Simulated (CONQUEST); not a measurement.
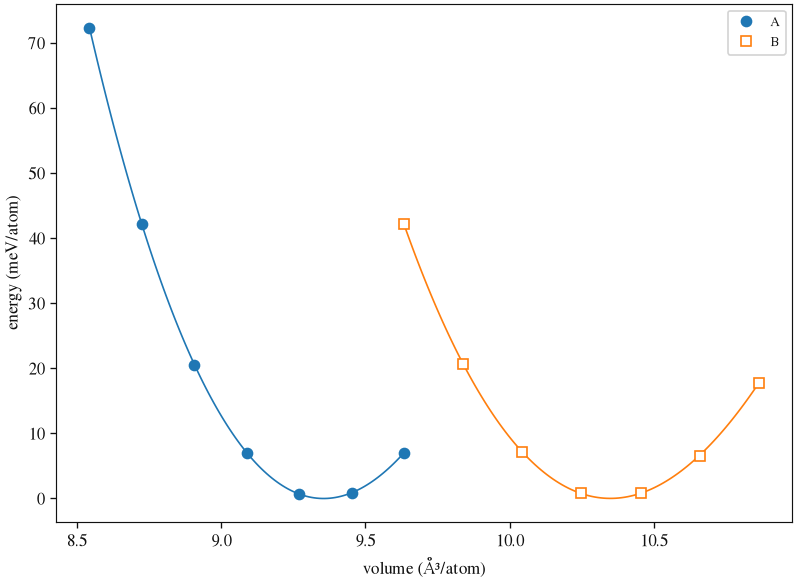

The figure compares two calculations of the energy against volume, each curve from its own zero. The first is for NbB₂, space group P6/mmm (No. 191).

The cell holds 6 atoms.

Method: DFT in numerical atomic orbitals with pseudopotentials, no spin polarisation; energies at scaled volumes of the given cell, shape and fractions fixed, counted from the fit's minimum, third-order Birch-Murnaghan fit (CONQUEST 1.3). Level: PBE.

- k mesh: 5×5×3
- occupations: Fermi–Dirac
- smearing width: 0.05 eV
- potentials: PseudoDojo NC PBE
- program settings: basis DZP, grid points 32,32,60

In the second, Nb is replaced by Zr on all its sites, which gives ZrB₂ in the same structure.

> Which of A and B is the second calculation, and what did the change do?

B. The equilibrium volume rises from 9.36 to 10.35 Å³/atom (+11 %) and the bulk modulus falls from 284 to 241 GPa (−15 %).

For both, limits of the calculation: shape and atomic fractions are frozen while scaling, which makes layered, chain and framework solids too stiff.

V0 and the bulk modulus come from third-order Birch–Murnaghan fits.

Time and hardware: of two timed runs behind this (PBE equation of state), the shorter needed 8.9 min of wall time and the longer 15 min, on one thread of Intel Xeon 6975P-C (Granite Rapids). The hosts were shared with other jobs, which can slow a run.
